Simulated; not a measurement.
Geometry relaxation, with input and output: Si₁₆C₁₆F (part 1 of 5)

The run: geometry relaxation of Si₁₆C₁₆F (slab, 33 atoms in the cell). Method and program: DFT PBE, scalar-relativistic, plane waves, PAW, PAW set soft_1, spin-polarised.

The structure derives from an entry of the Crystallography Open Database. The input holds or restrains some coordinates. Forces given for the steps count only the free coordinates. Figures and captions count atoms from 1; the log counts them from 0 in places.

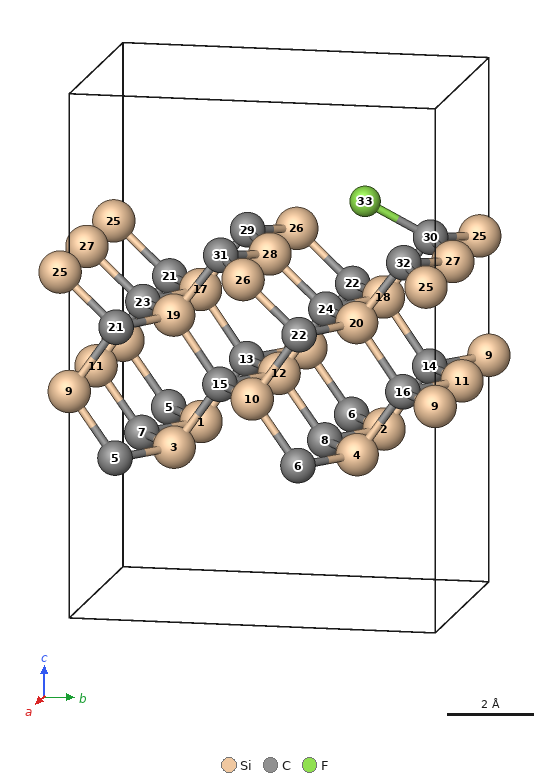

Fig. 1: The input geometry (ball-and-stick view of the cell of the calculation, with the vacuum cut short, seen slightly off an axis; atoms are numbered from 1 in the order of the input). An atom can appear more than once, as a periodic image.

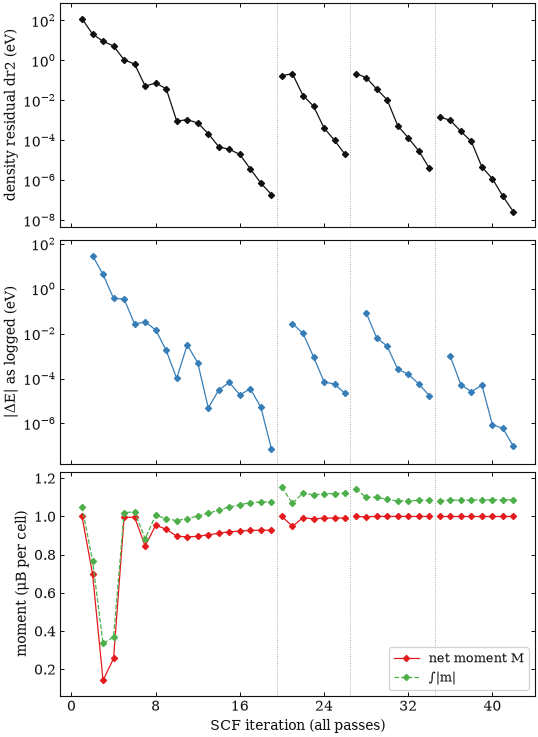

Fig. 2: Convergence of the self-consistent field: density residual dr2, size of the energy change and magnetic moment against the SCF iteration. The dotted lines part the SCF passes of the relaxation: geometry steps, rejected trials and re-solves on a re-selected basis. The passes take 19, 7, 8 and 8 iterations. The net moment starts and ends at 1.0 μB per cell, with excursions between 0.1 and 1.0 on the way.

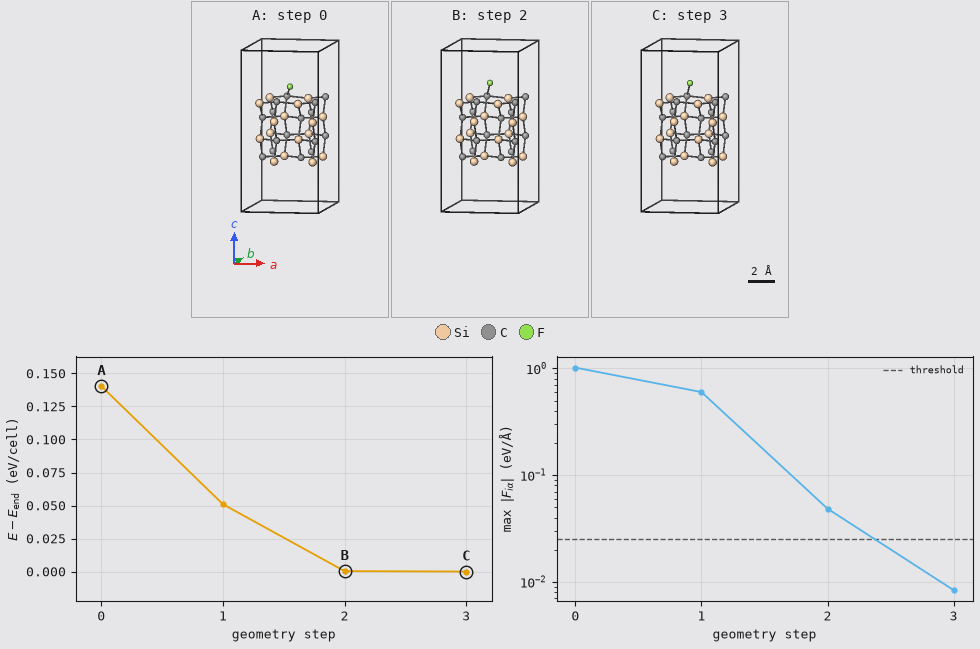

Fig. 3: Frames of the restrained relaxation (ball-and-stick view of the cell of the calculation, with the vacuum cut short (origin shifted), seen slightly off an axis) above the curves, on which the letters mark them (the first geometry is step 0 here and step 1 in the log).

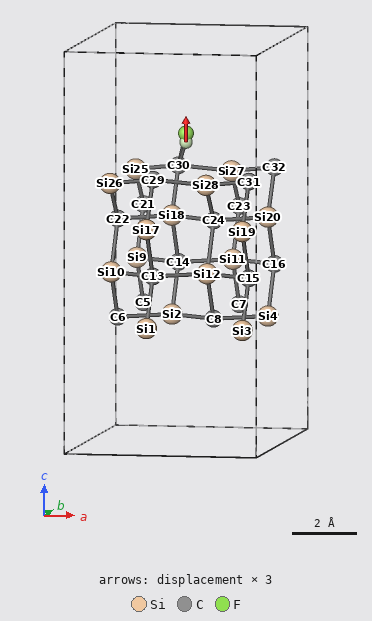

Fig. 4: Start (faint) and end (solid) with the displacements as red arrows, magnified 3 times (ball-and-stick view of the cell of the calculation, with the vacuum cut short (origin shifted), seen slightly off an axis). The atom that moves furthest is F33 (0.28 Å). C and Si stay in place. The cell doesn't change. Distances before and after: C30–F33 1.791 → 1.947 Å. Among the angles that change: Si18–C30–F33 84.5° → 91.5°, Si25–C30–F33 135.1° → 132.1°. After 3 geometry steps the energy has fallen by 0.140 eV per cell of the calculation. The largest force component goes from 1 to 0.0084 eV/Å. (Atoms are counted from 1 in the order of the input.)

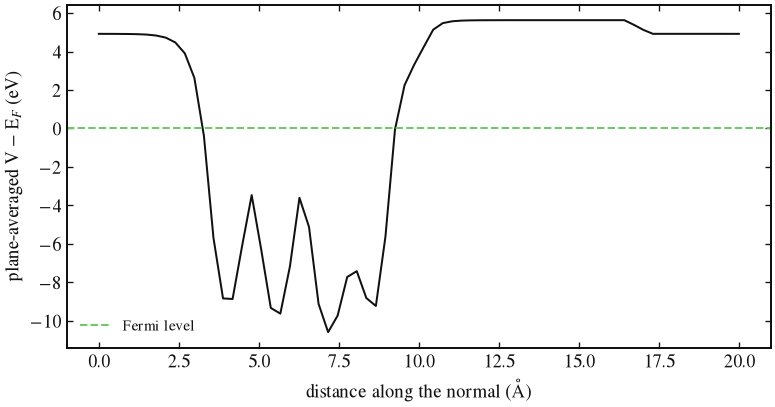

Fig. 5: Plane average of the electrostatic potential energy of an electron across the cell, from the Fermi level. The vacuum level lies 5.63 eV above the Fermi level on the upper side and 4.92 eV on the lower.

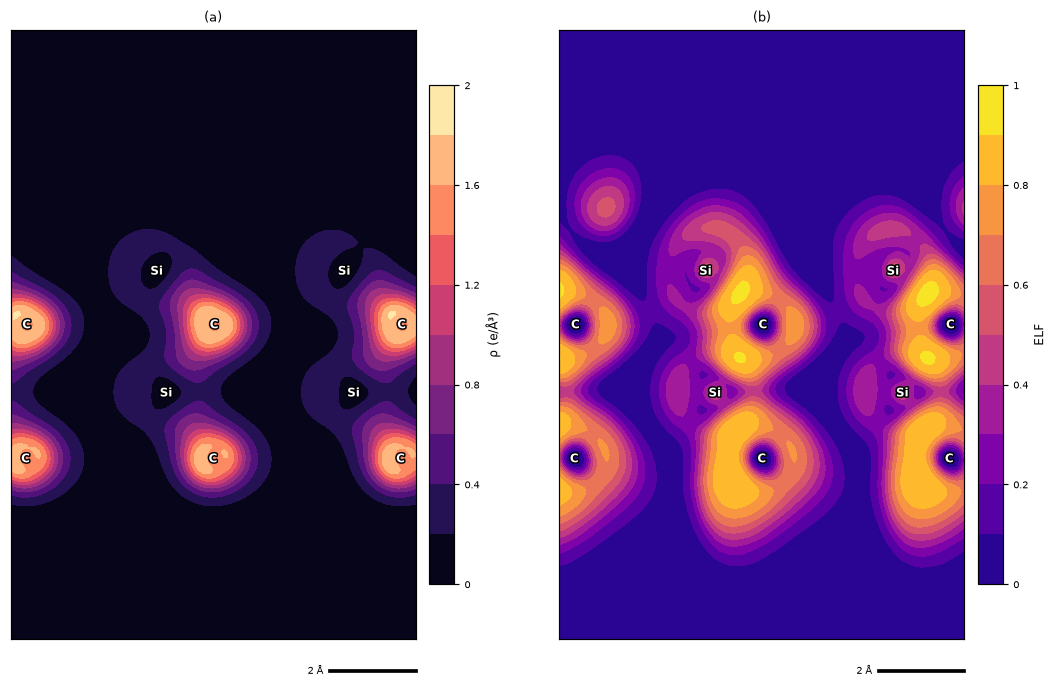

Fig. 6: (a) valence electron density; (b) ELF on the (100) plane of the calculation cell, a cut from vacuum to vacuum. The section cuts through C and Si sites. Si–C (1.84 Å): the density is about 0.93 e/Å³ at the midpoint; the ELF peaks at about 0.90 between the atoms, which marks localised, shared-pair bonding. Si–C (1.90 Å): ρ is about 0.81 e/Å³ halfway; the ELF peaks at about 0.90 between the atoms (a covalent bond). Si–C (1.94 Å): the density is about 0.79 e/Å³ at the midpoint; the ELF peaks at about 0.90 between the atoms, as expected for localised, shared-pair bonding. The density dies away to nearly zero in the vacuum. Core electrons are frozen (PAW), so the fields are smoothed inside the atomic spheres.

These pictures come from the run below.

## Input
```yaml
crystal:
  lattice:
    - [6.1934779705, 0.0, 0.0]
    - [0.0, 8.7589005442, 0.0]
    - [0.0, 0.0, 20.1332076664]
  atoms:
    - { symbol: Si, position: [0.25, 0.25, 0.1986767368] }
    - { symbol: Si, position: [0.25, 0.75, 0.1986767368] }
    - { symbol: Si, position: [0.75, 0.25, 0.1986767368] }
    - { symbol: Si, position: [0.75, 0.75, 0.1986767368] }
    - { symbol: C, position: [0.0, 0.125, 0.1986767368] }
    - { symbol: C, position: [0.0, 0.625, 0.1986767368] }
    - { symbol: C, position: [0.5, 0.125, 0.1986767368] }
    - { symbol: C, position: [0.5, 0.625, 0.1986767368] }
    - { symbol: Si, position: [0.0, 0.0, 0.2755829863] }
    - { symbol: Si, position: [0.0, 0.5, 0.2755829863] }
    - { symbol: Si, position: [0.5, 0.0, 0.2755829863] }
    - { symbol: Si, position: [0.5, 0.5, 0.2755829863] }
    - { symbol: C, position: [0.25, 0.375, 0.2755829863] }
    - { symbol: C, position: [0.25, 0.875, 0.2755829863] }
    - { symbol: C, position: [0.75, 0.375, 0.2755829863] }
    - { symbol: C, position: [0.75, 0.875, 0.2755829863] }
    - { symbol: Si, position: [0.25, 0.2485699709, 0.3554907306] }
    - { symbol: Si, position: [0.25, 0.7485699709, 0.3554907306] }
    - { symbol: Si, position: [0.75, 0.2485699709, 0.3554907306] }
    - { symbol: Si, position: [0.75, 0.7485699709, 0.3554907306] }
    - { symbol: C, position: [0.0, 0.1279711468, 0.3541649482] }
    - { symbol: C, position: [0.0, 0.6279711468, 0.3541649482] }
    - { symbol: C, position: [0.5, 0.1279711468, 0.3541649482] }
    - { symbol: C, position: [0.5, 0.6279711468, 0.3541649482] }
    - { symbol: Si, position: [0.0, 0.9749450658, 0.4168952598] }
    - { symbol: Si, position: [0.0, 0.4749450658, 0.4168952598] }
    - { symbol: Si, position: [0.5, 0.9749450658, 0.4168952598] }
    - { symbol: Si, position: [0.5, 0.4749450658, 0.4168952598] }
    - { symbol: C, position: [0.25, 0.3773688599, 0.4288043818] }
    - { symbol: C, position: [0.25, 0.8773688599, 0.4288043818] }
    - { symbol: C, position: [0.75, 0.3773688599, 0.4288043818] }
    - { symbol: C, position: [0.75, 0.8773688599, 0.4288043818] }
    - { symbol: F, position: [0.3333333333, 0.7107021933, 0.4735066475], spin: 1.0 }
basis:
  ecutwfc: 420
kpoints:
  mp_grid: { grid: [5, 3, 1] }
hamiltonian:
  xc: pbe
  pseudopotentials: { kind: paw, paw: { folder: soft_1 } }
scf:
  occupations: { method: gaussian, width: 0.05 }
output:
  forces: true
  eigenvalues: true
  populations: true
  write_density: true
  write_potential: true
  elf: true
  volumetric_format: npy
magnetization:
  spin_polarized: true
relax:
  adjacent_minimum: "off"
  f_tol: 0.025
  max_steps: 16
  constraints:
    - { sites: [0, 1, 2, 3, 4, 5, 6, 7, 8, 9, 10, 11, 12, 13, 14, 15, 16, 17, 18, 19, 20, 21, 22, 23, 24, 25, 26, 27, 28, 29, 30, 31] }
    - { sites: [32], fix: xy }
efield:
  axis: 3
  dipole_correction: true
  ramp_width: 0.04
```

Launched with:
```bash
dft run input.yaml --threads 4 --pin off --max-ram 12288MiB --backend cpu --events-out ev --progress --plain --runs-dir out
```

## Output
```
Engine: dft, x86_64-unknown-linux-gnu
Pseudopotentials: kind: paw
Pseudopotential: Si, paw, valence charge 4, recommended cutoff 420 eV (normal), [file]
Pseudopotential: C, paw, valence charge 4, recommended cutoff 420 eV (normal), [file]
Pseudopotential: F, paw, valence charge 7, recommended cutoff 420 eV (normal), [file]
Functional definition: PBE
  parameter kappa = 0.804
  parameter beta = 0.06672455060314922
  exchange = pbe_x(kappa = kappa, mu = beta*pi^2/3)
  correlation = pbe_c(beta = beta)
Crystal: 33 atoms, lattice volume = 1092.187 Å³
Basis set: ecut = 420 eV, 21339 PW (Γ), exchange–correlation on 90×120×270 points (8 copies of the dense FFT grid, shifted against one another)
Bands: 101, of which v1, the nominal top of the filled ones, is band 68 counted from 1 (67 counted from 0)
Symmetry: 1 space group operations
k-points: 8 of 15 (time reversal used)
Non-local potential: Si, projectors of the file, l = 0: 2, l = 1: 2, l = 2: 1
Non-local potential: C, projectors of the file, l = 0: 2, l = 1: 2, l = 2: 1
Non-local potential: F, projectors of the file, l = 0: 2, l = 1: 2, l = 2: 1
PAW form: soft (Blöchl's): semilocal exchange-correlation on the pseudo side does not see the compensation charge
PAW one-centre angular grid: Si, 110 points (default); XC on 64 Gauss nodes
PAW one-centre angular grid: C, 110 points (default); XC on 64 Gauss nodes
PAW one-centre angular grid: F, 110 points (default); XC on 64 Gauss nodes
Initial density: superposition of atomic densities (neutral atoms: chi_scale 0, normalization atom)
Starting moments: Σ|m| = 1 μB on 1 of 33 sites
Initial wavefunctions: pseudopotential atomic-orbital guess
Functional: x = pbe(κ = 0.804, μ = 0.2195149727645171), c = pbe(β = 0.06672455060314922)
```

Run time: the PBE relaxation behind this (33 atoms in its input) took 2.6 min of wall time on 4 threads of Intel Xeon 6975P-C (Granite Rapids), with a peak memory of 3.2 GiB. The host was shared with other jobs. The program was a development build.
